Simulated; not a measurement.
# ZnS: single-point calculation

System: ZnS (F-43m, 2 atoms in the cell).
Method: DFT PBEsol, scalar-relativistic, plane waves, PAW, no spin polarisation.

The structure derives from an entry of the Crystallography Open Database. Figures and captions count atoms from 1; the log counts them from 0 in places.

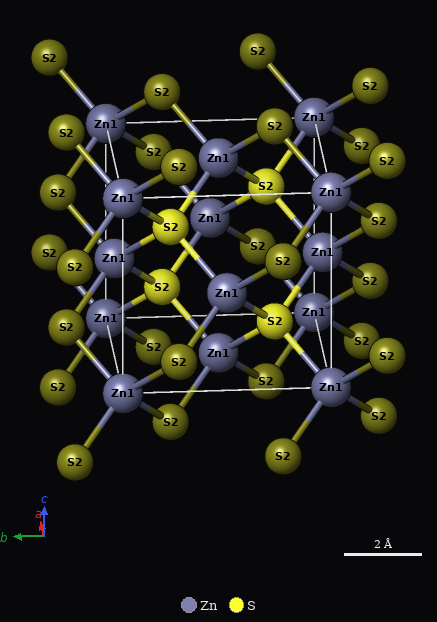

Fig. 1: The input geometry (ball-and-stick view of the cell 4 times as large as that of the calculation, set on its symmetry axes, seen at an oblique angle; neighbours outside the cell are drawn fainter; atoms are numbered from 1 in the order of the input).

### The input
```yaml
crystal:
  lattice:
    - [0.0, 2.7136356142, 2.7136356142]
    - [2.7136356142, 0.0, 2.7136356142]
    - [2.7136356142, 2.7136356142, 0.0]
  atoms:
    - { symbol: Zn, position: [0.0, 0.0, 0.0] }
    - { symbol: S, position: [0.75, 0.75, 0.75] }
basis:
  ecutwfc: 420
  ecutrho_ratio: 4
kpoints:
  mp_grid: { grid: [12, 12, 12] }
hamiltonian:
  xc: pbesol
scf:
  occupations: { method: gaussian, width: 0.05 }
output:
  forces: true
  stress: true
  eigenvalues: true
```

Hardware: 4 threads of Arm Neoverse V1, 24 GiB of memory available, shared host.

Launched with:
```bash
dft run input.yaml --threads 4 --pin off --max-ram 9216MiB --backend cpu --events-out ev --progress --plain --runs-dir out
```

### Log
```
Engine: dft, aarch64-unknown-linux-gnu
Pseudopotentials: kind: paw
Pseudopotential: Zn, paw, valence charge 12, recommended cutoff 420 eV (normal), Zn.paw
Pseudopotential: S, paw, valence charge 6, recommended cutoff 420 eV (normal), S.paw
Functional definition: PBEsol
  exchange = pbesol_x
  correlation = pbesol_c
Crystal: 2 atoms, lattice volume = 39.965 Å³
Basis set: ecut = 420 eV, 749 PW (Γ), exchange–correlation on 54×54×54 points (8 copies of the dense FFT grid, shifted against one another)
Bands: 13, of which v1, the nominal top of the filled ones, is band 9 counted from 1 (8 counted from 0)
Symmetry: 24 space group operations
Space group: F-43m (ITA 216), of the structure as read, at distance tolerance 3.4e-5 Å
k-points: 72 of 1728 (time reversal used)
Non-local potential: Zn, projectors of the file, l = 0: 2, l = 1: 2, l = 2: 3, l = 3: 1
Non-local potential: S, projectors of the file, l = 0: 2, l = 1: 2, l = 2: 2
PAW form: soft (Blöchl's): semilocal exchange-correlation on the pseudo side does not see the compensation charge
PAW frozen core: Zn, regenerated for the run's functional, and the local potential with it (the file was generated under x = pbe(κ = 0.804, μ = 0.2195149727645171), c = pbe(β = 0.06672455060314922))
PAW frozen core: S, regenerated for the run's functional, and the local potential with it (the file was generated under x = pbe(κ = 0.804, μ = 0.2195149727645171), c = pbe(β = 0.06672455060314922))
PAW one-centre angular grid: Zn, 590 points (default); XC on 64 Gauss nodes
PAW one-centre angular grid: S, 110 points (default); XC on 64 Gauss nodes
Initial density: superposition of atomic densities (neutral atoms: chi_scale 0, normalization atom), corrected by the library's trained network
Initial wavefunctions: pseudopotential atomic-orbital guess
Functional: x = pbesol(κ = 0.804, μ = 0.12345679012345678), c = pbesol(β = 0.046)
SCF iter   1: F=—  HF=-4167.430714 eV  |F-HF|=—  |Δ(HF+E_count)|=         —  Δρ=5.45e-3  dr2=1.45e-2  ethr=1.77e-3  ⟨swp⟩=5.2  Hψ=5382  notcnv=0
preconditioner: auto → none  [insulator: Δε(μ)=1.862 eV  Ē_g=12.031 eV  σ=0.050 eV  W_gap=1.00  n_scr=14 (ndim 8)  ℏωp=24.9 eV  f_vac=0.029  D(μ)=0.00/eV (n_scr^D=0)  ε∞_Penn≈5.3]
SCF iter   2: F=—  HF=-4167.426243 eV  |F-HF|=—  |Δ(HF+E_count)|=   4.47e-3  Δρ=9.06e-4  dr2=1.66e-4  ethr=8.05e-5  ⟨swp⟩=2.9  Hψ=2450  notcnv=0
SCF iter   3: F=—  HF=-4167.426270 eV  |F-HF|=—  |Δ(HF+E_count)|=   2.64e-5  Δρ=6.77e-4  dr2=1.01e-4  ethr=9.21e-7  ⟨swp⟩=2.1  Hψ=1432  notcnv=0
SCF iter   4: F=—  HF=-4167.426294 eV  |F-HF|=—  |Δ(HF+E_count)|=   2.42e-5  Δρ=3.05e-4  dr2=3.04e-5  ethr=5.60e-7  ⟨swp⟩=2.0  Hψ=1512  notcnv=0
SCF iter   5: F=—  HF=-4167.426287 eV  |F-HF|=—  |Δ(HF+E_count)|=   6.69e-6  Δρ=2.46e-5  dr2=1.18e-7  ethr=1.69e-7  ⟨swp⟩=2.0  Hψ=1512  notcnv=0
SCF iter   6: F=-4167.426287 eV  HF=-4167.426287 eV  |F-HF|=2.18e-9  |Δ(HF+E_count)|=   1.40e-7  Δρ=5.25e-6  dr2=6.38e-9  ethr=5.56e-10  ⟨swp⟩=5.1  Hψ=4545  notcnv=0
SCF 1 converged in 6 iterations: F = -4167.426287 eV  dr2 = 6.38e-9
  greatest PAW one-centre occupation: 0.983 electrons in one spin orbital (limit 2), on the Zn atom at site 0 (counted from 0), in its partial waves of l = 2
SCF converged after 6 iterations
Free energy (F): -4167.426287 eV
Harris-Foulkes:  -4167.426287 eV  (|F-HF|=2.18e-9)
Internal energy: -4167.426287 eV  (E = F + TS)
E sigma→0 (E₀):  -4167.426287 eV
Fermi energy:    6.479599 eV
--- Per-component energies (eV) ---
  E_band       = 0.484993
  E_kinetic    = 237.581071
  E_local      = -2050.131914  (includes V_loc(G=0)·N_el)
  E_nonlocal   = 644.187767
  E_hartree    = 855.061129
  E_xc         = -231.508413
  E_vxc        = -139.525017  (∫ρ·V_xc dr)
  E_paw        = -2375.469859  (= ΣΔE_a)
  E_vpaw       = -401.750975  (= ΣTr[D̂ρ^β])
  E_aug_tail   = -0.000361  (compensation charges beyond the density's cutoff)
  E_ewald      = -1248.005014
  E_core_change = 0.859304  (= ΣΔE_core)
  E_smearing   = -0.000000  (= −TS)
  E_closure    = 0.000000  (closes the sum)
  Σ components = -4167.426287   (vs F -4167.426287, Δ=0.00e0)
--- Forces (eV/Å), atoms counted from 1 ---
  atom   1  Zn    -0.00000000     0.00000000    -0.00000000
  atom   2  S      0.00000000    -0.00000000    -0.00000000
  max |Σ_I F_I| component: 3.70e-17 eV/Å
--- Stress (GPa, compression-positive) ---
       -2.848700      -0.000000       0.000000
        0.000000      -2.848700       0.000000
       -0.000000       0.000000      -2.848700
  P = ⅓ Tr σ = -2.8487 GPa (-28.487 kbar)
--- Band table (eV; the first three rows and the last of 72) ---
  k-point 0: bands = ["-7.5443", "-0.8031", "-0.8031", "-0.8031", "-0.3191", "-0.3191", "5.5200", "5.5200", "5.5200", "7.4378", "11.8034", "11.8034", "11.8034"]
  k-point 1: bands = ["-7.4919", "-0.8037", "-0.7936", "-0.7936", "-0.3201", "-0.3201", "4.9143", "5.4517", "5.4517", "7.9237", "11.7197", "11.9235", "11.9235"]
  k-point 2: bands = ["-7.3431", "-0.7967", "-0.7688", "-0.7688", "-0.3211", "-0.3211", "3.8163", "5.2759", "5.2759", "8.5765", "11.7533", "12.1995", "12.1995"]
  k-point 71: bands = ["-6.3068", "-0.6742", "-0.5305", "-0.3749", "-0.3563", "0.0721", "0.9448", "2.7833", "2.8121", "11.0746", "11.4388", "13.2188", "13.5635"]
```

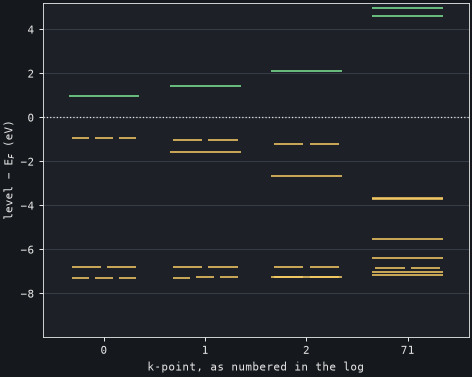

Fig. 2: Kohn–Sham levels near the Fermi level (dotted) at the few k-points that the log prints; levels within 0.02 eV of each other stand side by side. Among these points the highest filled and lowest empty levels are 1.92 eV apart, which is the gap on the mesh.

### Results in brief

- outcome: converged
- space group (tolerance 0.01 Å): F-43m (216)
- electrons treated: 18
- free energy: −4167.4263 eV
- Fermi energy: 6.480 eV
- gap on the k-point mesh: 1.92 eV
- pressure: −2.85 GPa
- largest force (length of the vector): under 0.001 eV/Å
- wall time: 1.2 s (CPU time 4 s)
- peak memory: 0.35 GiB
